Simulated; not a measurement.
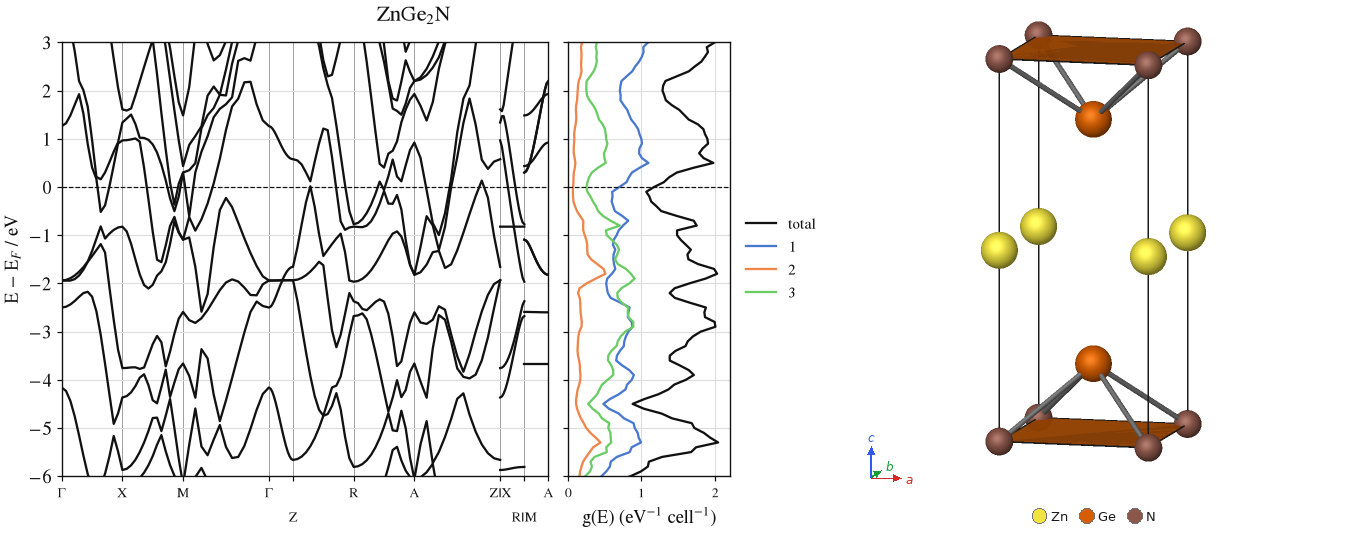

Band structure and density of states, beside the structure. Energies are counted from the Fermi level. The partial curves are projected on Löwdin-orthogonalised atomic shells.

The material is ZnGe₂N, space group P4/mmm (No. 123), 4 atoms in the cell.

Level of theory: DFT PBE, scalar-relativistic, plane waves, PAW, no spin polarisation, 16×16×6 k mesh, 420 eV cutoff.

The numbered curves are projections. Which is which? The candidates: Ge, N, Zn.

1 is Ge; 2 is Zn; 3 is N.

Does this material conduct, going by its bands?

A metal: 4 bands cross the Fermi level along this path.

The structure is an invented one, so it need not be a known or stable phase. The electron count is odd and the run has no spin polarisation, so a magnetic state may lie lower.

Time and hardware: the PBE single point behind this (4 atoms in its input) took 64 s of wall time on one thread of Arm Neoverse V2, with a peak memory of 0.64 GiB. The host was shared, so the time is rough. The program was a development build.
